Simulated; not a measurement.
# ScBi (Fm-3m): the cell at rest

Task: relax ScBi (Fm-3m) tightly.

Method: DFT PBEsol, scalar-relativistic, plane waves, PAW; PAW set soft_1.

### 1. The starting structure

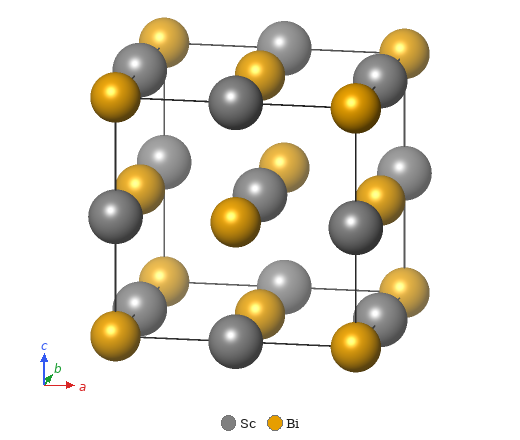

The starting structure, seen slightly off an axis (scandium grey, bismuth orange). This picture shows the conventional cell, with its axes. Some periodic images of atoms are drawn too.

### 2. A coarse first look

A quick single point on a coarse mesh tells whether the cell has a gap and how far it is from rest, which sets the k mesh and smearing that follow.

The input, input.yaml:

```yaml
crystal:
  lattice:
    - [0.0, 3.0120973178, 3.0120973178]
    - [3.0120973178, 0.0, 3.0120973178]
    - [3.0120973178, 3.0120973178, 0.0]
  atoms:
    - { symbol: Sc, position: [0.5, 0.5, 0.5] }
    - { symbol: Bi, position: [0.0, 0.0, 0.0] }
kpoints:
  mp_grid: { grid: [6, 6, 6] }
hamiltonian:
  xc: pbesol
  pseudopotentials: { kind: paw, paw: { folder: soft_1 }, xc_functional: pbe }
scf:
  occupations: { method: gaussian, width: 0.1 }
output:
  forces: true
  stress: true
  eigenvalues: true
```

Launch:

```bash
$ dft run input.yaml --threads 4 --pin off --max-ram 10240MiB --backend cpu --events-out ev --progress --plain --runs-dir out
```

Numbers of over 12 decimals in the logs are rounded to 6 here.

Log:

```text
Engine: dft, aarch64-unknown-linux-gnu
Pseudopotentials: kind: paw
Pseudopotential: Sc, paw, valence charge 11, recommended cutoff 420 eV (normal), soft_1/Sc.paw
Pseudopotential: Bi, paw, valence charge 15, recommended cutoff 420 eV (normal), soft_1/Bi.paw
Functional definition: PBEsol
  exchange = pbesol_x
  correlation = pbesol_c
Crystal: 2 atoms, lattice volume = 54.656 Å³
[...]
--- Band table (eV; the first three rows and the last of 16) ---
  k-point 0: bands = [... 9 lower, -1.0559, 11.2834, 11.2834, 11.2834, 11.6728, 11.6728, 11.8190, 11.8190]
  k-point 1: bands = [... 9 lower, -0.8059, 9.2824, 10.2650, 10.2650, 11.5251, 11.5251, 11.7710, 13.3848]
  k-point 2: bands = [... 9 lower, -0.2008, 6.9944, 9.3217, 9.3217, 11.9247, 11.9247, 12.0269, 14.7487]
  k-point 15: bands = [... 9 lower, 0.3126, 7.3222, 8.3179, 8.5444, 11.5907, 12.3730, 12.3973, 12.5236]
[key lines of the parts left out:]
SCF converged after 7 iterations
Free energy (F): -14357.283241 eV
Fermi energy:    10.434775 eV
P = ⅓ Tr σ = -2.4507 GPa (-24.507 kbar)
```

Run time: 0.56 s. Hardware: 4 threads of Arm Neoverse V1, shared host; peak memory 0.32 GiB.

Numbers from this step:

```yaml
pressure: -2.451 GPa
volume_per_atom: 27.33 Å³
gap_on_the_k_mesh: 0 eV
```

The coarse mesh shows no gap and a pressure of -2.5 GPa.

### 3. Bringing the structure to rest

Harmonic phonons are second derivatives at a point where the forces vanish, and they are wanted at zero stress, so atoms and cell are relaxed first.

input.yaml: that of step 2 with these lines changed.

```diff
@@ -9,3 +9,3 @@
 kpoints:
-  mp_grid: { grid: [6, 6, 6] }
+  mp_grid: { grid: [12, 12, 12] }
 hamiltonian:
@@ -19 +19,6 @@
   eigenvalues: true
+relax:
+  adjacent_minimum: "off"
+  f_tol: 0.005
+  max_steps: 80
+  cell: { stress_tol: 0.05 }
```

Log:

```text
[...]
Crystal: 2 atoms, lattice volume = 54.656 Å³
Basis set: ecut = 420 eV, 1067 PW (Γ), exchange–correlation on 60×60×60 points (8 copies of the dense FFT grid, shifted against one another)
Bands: 17, of which v1, the nominal top of the filled ones, is band 13 counted from 1 (12 counted from 0)
Symmetry: 48 space group operations
[...]
k-points: 72 of 1728
[...]
SCF iter   1: F=—  HF=-14357.497505 eV  |F-HF|=—  |Δ(HF+E_count)|=         —  Δρ=3.48e-2  dr2=9.56e-1  ethr=3.10e-3  ⟨swp⟩=5.5  Hψ=5229  notcnv=0
[...]
SCF iter   8: F=-14357.289919 eV  HF=-14357.289919 eV  |F-HF|=4.40e-9  |Δ(HF+E_count)|=   1.62e-8  Δρ=3.40e-6  dr2=1.01e-8  ethr=3.85e-10  ⟨swp⟩=5.0  Hψ=4889  notcnv=0
SCF 1 converged in 8 iterations: F = -14357.289919 eV  dr2 = 1.01e-8
[...]
relax step   1: F+E_penalty+E_count = -14357.28991889 eV  Δ(F+E_penalty+E_count) = +0.000e0 eV  max|allowed force component| = 1.331e-29 eV/Å  Δτ_max = 0.0000 Å  P = -2.472 GPa  Ω = 54.656 Å³  (8 SCF iters, dr2 threshold 1.00e-7 eV, accepted)
Crystal: 2 atoms, lattice volume = 50.977 Å³
Basis set: ecut = 420 eV, 965 PW (Γ), exchange–correlation on 60×60×60 points (8 copies of the dense FFT grid, shifted against one another)
[...]
iter 1 solved again at ethr=7.87e-5 eV; its pass at ethr=3.10e-3 eV (dr2=2.05e-2 eV) is discarded
[...]
SCF iter   6: F=-14357.299725 eV  HF=-14357.299725 eV  |F-HF|=2.46e-8  |Δ(HF+E_count)|=   1.48e-7  Δρ=9.84e-6  dr2=4.20e-8  ethr=7.69e-10  ⟨swp⟩=5.2  Hψ=4984  notcnv=0
SCF 2 converged in 6 iterations: F = -14357.299725 eV  dr2 = 4.20e-8
relax step   2: F+E_penalty+E_count = -14357.29972499 eV  Δ(F+E_penalty+E_count) = -9.806e-3 eV  max|allowed force component| = 1.261e-29 eV/Å  Δτ_max = 0.0000 Å  P = +1.899 GPa  Ω = 50.977 Å³  energy of the carried Pulay correction = +1.703e-4 eV  (6 SCF iters, dr2 threshold 2.00e-7 eV, accepted)
Crystal: 2 atoms, lattice volume = 52.512 Å³
[...]
SCF iter   6: F=-14357.307920 eV  HF=-14357.307920 eV  |F-HF|=1.19e-9  |Δ(HF+E_count)|=   3.19e-8  Δρ=3.51e-6  dr2=7.33e-9  ethr=7.69e-10  ⟨swp⟩=5.0  Hψ=4830  notcnv=0
SCF 3 converged in 6 iterations: F = -14357.307920 eV  dr2 = 7.33e-9
relax step   3: F+E_penalty+E_count = -14357.30792047 eV  Δ(F+E_penalty+E_count) = -8.195e-3 eV  max|allowed force component| = 9.926e-30 eV/Å  Δτ_max = 0.0000 Å  P = -0.121 GPa  Ω = 52.512 Å³  energy of the carried Pulay correction = +9.778e-5 eV  (6 SCF iters, dr2 threshold 2.00e-7 eV, accepted)
[...]
relax step   4: F+E_penalty+E_count = -14357.30796248 eV  Δ(F+E_penalty+E_count) = -4.201e-5 eV  max|allowed force component| = 1.072e-29 eV/Å  Δτ_max = 0.0000 Å  P = -0.005 GPa  Ω = 52.417 Å³  energy of the carried Pulay correction = +1.022e-4 eV  (4 SCF iters, dr2 threshold 3.69e-8 eV, accepted)
[...]
SCF iter   5: F=-14357.307861 eV  HF=-14357.307861 eV  |F-HF|=1.82e-11  |Δ(HF+E_count)|=  1.82e-12  Δρ=1.75e-7  dr2=1.70e-11  ethr=1.00e-12  ⟨swp⟩=5.0  Hψ=4614  notcnv=0
SCF 5 converged in 5 iterations: F = -14357.307861 eV  dr2 = 1.70e-11
relax step   5: F+E_penalty+E_count = -14357.30786119 eV  Δ(F+E_penalty+E_count) = +1.013e-4 eV  max|allowed force component| = 1.308e-29 eV/Å  Δτ_max = 0.0000 Å  P = -0.005 GPa  Ω = 52.417 Å³  stress off target by 5.29e-3 GPa  SCF on the basis re-selected at this cell (its energy is not comparable with the rows above)  (5 SCF iters)
basis re-selected at this cell: Δ(F+E_penalty+E_count) = +1.013e-4 eV, ΔP = -0.000 GPa vs the last step (what re-selecting the basis moved, of the pressure what is left beyond the Pulay correction that the steps carried, after the strain that the cell walked since its last selection, with what the two solves' SCF thresholds leave and, on support functions, any second-order correction that the steps lacked; it is no m [...]
SCF converged after 5 iterations
Free energy (F): -14357.307861 eV
[...]
Internal energy: -14357.305668 eV  (E = F + TS)
E sigma→0 (E₀):  -14357.306765 eV
Entropy (-TS):   -0.002193 eV (-1.096 meV/atom)
Fermi energy:    11.158902 eV
[...]
--- Stress (GPa, compression-positive) ---
       -0.005288      -0.000000      -0.000000
       -0.000000      -0.005288      -0.000000
       -0.000000      -0.000000      -0.005288
  P = ⅓ Tr σ = -0.0053 GPa (-0.053 kbar)
--- Band table (eV; the first three rows and the last of 72) ---
  k-point 0: bands = [... 9 lower, -0.6537, 11.8851, 11.8851, 11.8851, 12.3255, 12.3255, 12.5109, 12.5109]
  k-point 1: bands = [... 9 lower, -0.5845, 11.1832, 11.5309, 11.5309, 12.0321, 12.0321, 12.4431, 13.2686]
  k-point 2: bands = [... 9 lower, -0.3846, 9.8691, 10.8541, 10.8541, 12.1466, 12.1466, 12.4430, 14.1427]
  k-point 71: bands = [... 9 lower, 0.8573, 8.2239, 8.2239, 8.8108, 12.7801, 12.7801, 13.1216, 13.2131]
--- Relaxed structure (4 steps of the walk, 4 accepted, 1 SCFs on fresh bases) ---
  F+E_penalty+E_count = -14357.30786119 eV   max|allowed force component| = 1.308e-29 eV/Å   (the final SCF, on the basis selected at the relaxed cell)
  cell:  # Å, volume = 52.4174 Å³
    - [0, 2.970402, 2.970402]
    - [2.970402, 0, 2.970402]
    - [2.970402, 2.970402, 0]
  atoms:
    - { symbol: Sc, position: [0.5, 0.5, 0.5] }
    - { symbol: Bi, position: [0, 0, 0] }
```

Run time: 5.8 s. Hardware: 4 threads; peak memory 0.41 GiB.

Step by step:

```
step  energy less that of the first step (eV)  largest force component (eV/Å)  pressure (GPa)  volume (Å³)
   1                                   0.0000                          0.0000           -2.47        54.66
   2                                  -0.0098                          0.0000            1.90        50.98
   3                                  -0.0180                          0.0000           -0.12        52.51
   4                                  -0.0180                          0.0000           -0.01        52.42
  5*                                  -0.0179                          0.0000           -0.01        52.42
```

Relaxation steps marked * repeat the geometry before them on a plane-wave basis chosen anew for their cell, so energy and pressure can jump there.

The run keeps the 48 symmetry operations that it works with, so distortions that break them were not tested.

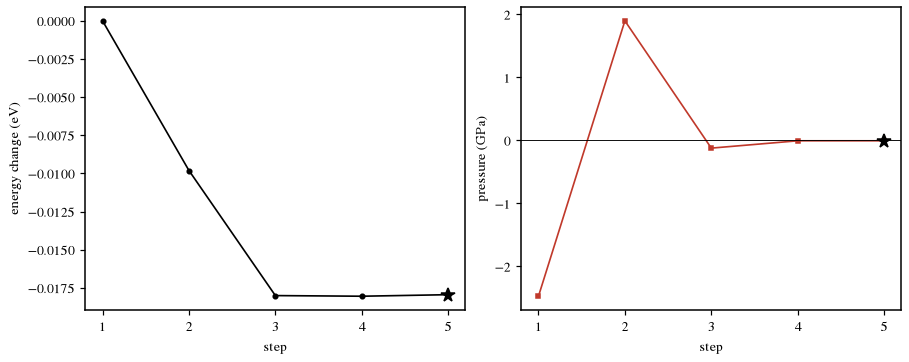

Energy and pressure along the relaxation. Stars mark steps on a basis chosen anew.

```
conventional cell, symmetrised  before  after  change
                         a (Å)   6.024  5.941  -1.4 %
                         b (Å)   6.024  5.941  -1.4 %
                         c (Å)   6.024  5.941  -1.4 %
              volume (Å³/atom)   27.33  26.21  -4.1 %
```

Final coordinates:

```xyz
2
Lattice="0.0000 2.9704 2.9704 2.9704 0.0000 2.9704 2.9704 2.9704 0.0000" Properties=species:S:1:pos:R:3 pbc="T T T"
Sc    2.9704    2.9704    2.9704
Bi    0.0000    0.0000    0.0000
```

Numbers from this step:

```
pressure        : -0.005288 GPa
volume per atom : 26.21 Å³
```

In this step the volume went from 27.33 to 26.21 Å³/atom.

### 4. Tight relaxation

Phonons need a cell at rest on their own settings, so the relaxation is repeated with tight tolerances on forces and stress on the k mesh and occupations of the first response run.

input.yaml, the sections that differ from step 3:

```yaml
crystal:
  lattice:
    - [0.0, 2.9704017169, 2.9704017169]
    - [2.9704017169, 0.0, 2.9704017169]
    - [2.9704017169, 2.9704017169, 0.0]
  atoms:
    - { symbol: Sc, position: [0.5, 0.5, 0.5] }
    - { symbol: Bi, position: [0.0, 0.0, 0.0] }
scf:
  occupations: { method: methfessel_paxton, width: 0.2 }
relax:
  adjacent_minimum: "off"
  f_tol: 0.001
  max_steps: 60
  cell: { stress_tol: 0.01 }
# kpoints, hamiltonian, output: as in step 3
```

Log:

```text
[...]
Crystal: 2 atoms, lattice volume = 52.417 Å³
Basis set: ecut = 420 eV, 965 PW (Γ), exchange–correlation on 60×60×60 points (8 copies of the dense FFT grid, shifted against one another)
Bands: 17, of which v1, the nominal top of the filled ones, is band 13 counted from 1 (12 counted from 0)
Symmetry: 48 space group operations
[...]
k-points: 72 of 1728
[...]
k-point 71: bands = [... 9 lower, 0.8573, 8.2239, 8.2239, 8.8108, 12.7798, 12.7798, 13.1214, 13.2128]
--- Relaxed structure (1 steps of the walk, 1 accepted, 1 SCFs on fresh bases) ---
[...]
cell:  # Å, volume = 52.4174 Å³
    - [0.0, 2.9704017169, 2.9704017169]
    - [2.9704017169, 0.0, 2.9704017169]
    - [2.9704017169, 2.9704017169, 0.0]
  atoms:
    - { symbol: Sc, position: [0.500000, 0.500000, 0.500000] }
    - { symbol: Bi, position: [0.0, 0.0, 0.0] }
[key lines of the parts left out:]
SCF converged after 6 iterations
Free energy (F): -14357.306867 eV
Fermi energy:    11.167345 eV
P = ⅓ Tr σ = -0.0090 GPa (-0.090 kbar)
```

Elapsed: 2.6 s, on 4 threads; peak memory 0.4 GiB; 9.2 s of CPU time.

Little changed from the start: no atom moved by 0.005 Å and no cell edge by 0.1 %.

Numbers from this step:

```yaml
pressure: -0.009045 GPa
```

The forces vanish by symmetry and the pressure is -0.009 GPa, within the tolerances set. The cell now holds 26.21 Å³/atom.

### 5. Outcome

| Property | Result |
| --- | --- |
| space group after relaxation (within 0.01 Å) | Fm-3m |
| lattice constant a | 5.941 Å |
| lattice constant b | 5.941 Å |
| lattice constant c | 5.941 Å |
| volume per atom | 26.2 Å³ |

What this shows: The forces vanish by symmetry and the pressure is -0.009 GPa, within the tolerances set. The cell now holds 26.21 Å³/atom. The relaxation keeps the symmetry of its start, so it says nothing on stability against lower symmetry. Spin-orbit coupling is left out, which can matter for the heavy elements here. The PAW files were made for PBE and serve the other functionals too.

[Logs are printed without paths, hosts, clocks, repeated set-up lines and the standing remarks that a program may print on its own settings, such as how far it seeks lower states.]

[Hosts, paths, dates, database ids (printed as entryN), source tags and the programs' standing remarks are cut or masked in the printed files.]
